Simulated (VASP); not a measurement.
# Which axis? Three views of LaAuSb₂

LaAuSb₂ in the tetragonal space group P4/nmm, with a = 4.454 Å and c = 10.175 Å. This is the relaxed structure, by PBEsol in VASP.

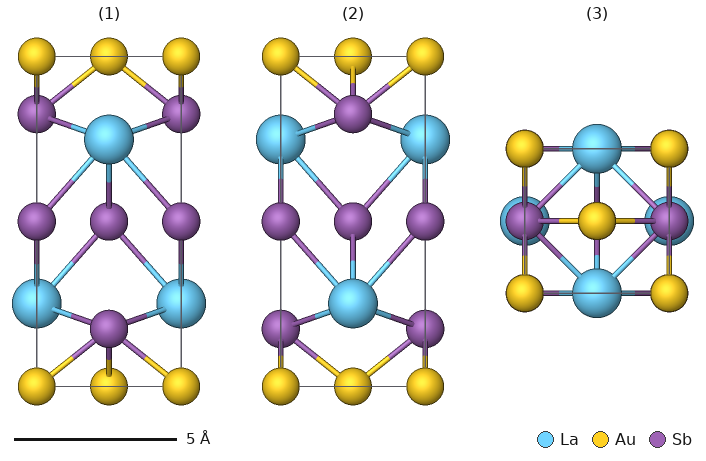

**Which panel looks down c?** Panel (3). Down c the outline of a tetragonal cell is a square, 4.45 Å on a side. The other two show rectangles of 4.45 by 10.17 Å.

Atoms that lie behind one another merge in such a view: the 23 balls drawn show at 15 places down a, 15 places down b and 9 places down c.

Cost of the run (VASP, cell relaxation, PBEsol, LaSb2Au, 8 atoms, k-mesh 5×5×3, cutoff 400 eV): 2.4 min of wall time on 4 MPI ranks of Intel Xeon 6975P-C (Granite Rapids), shared host.
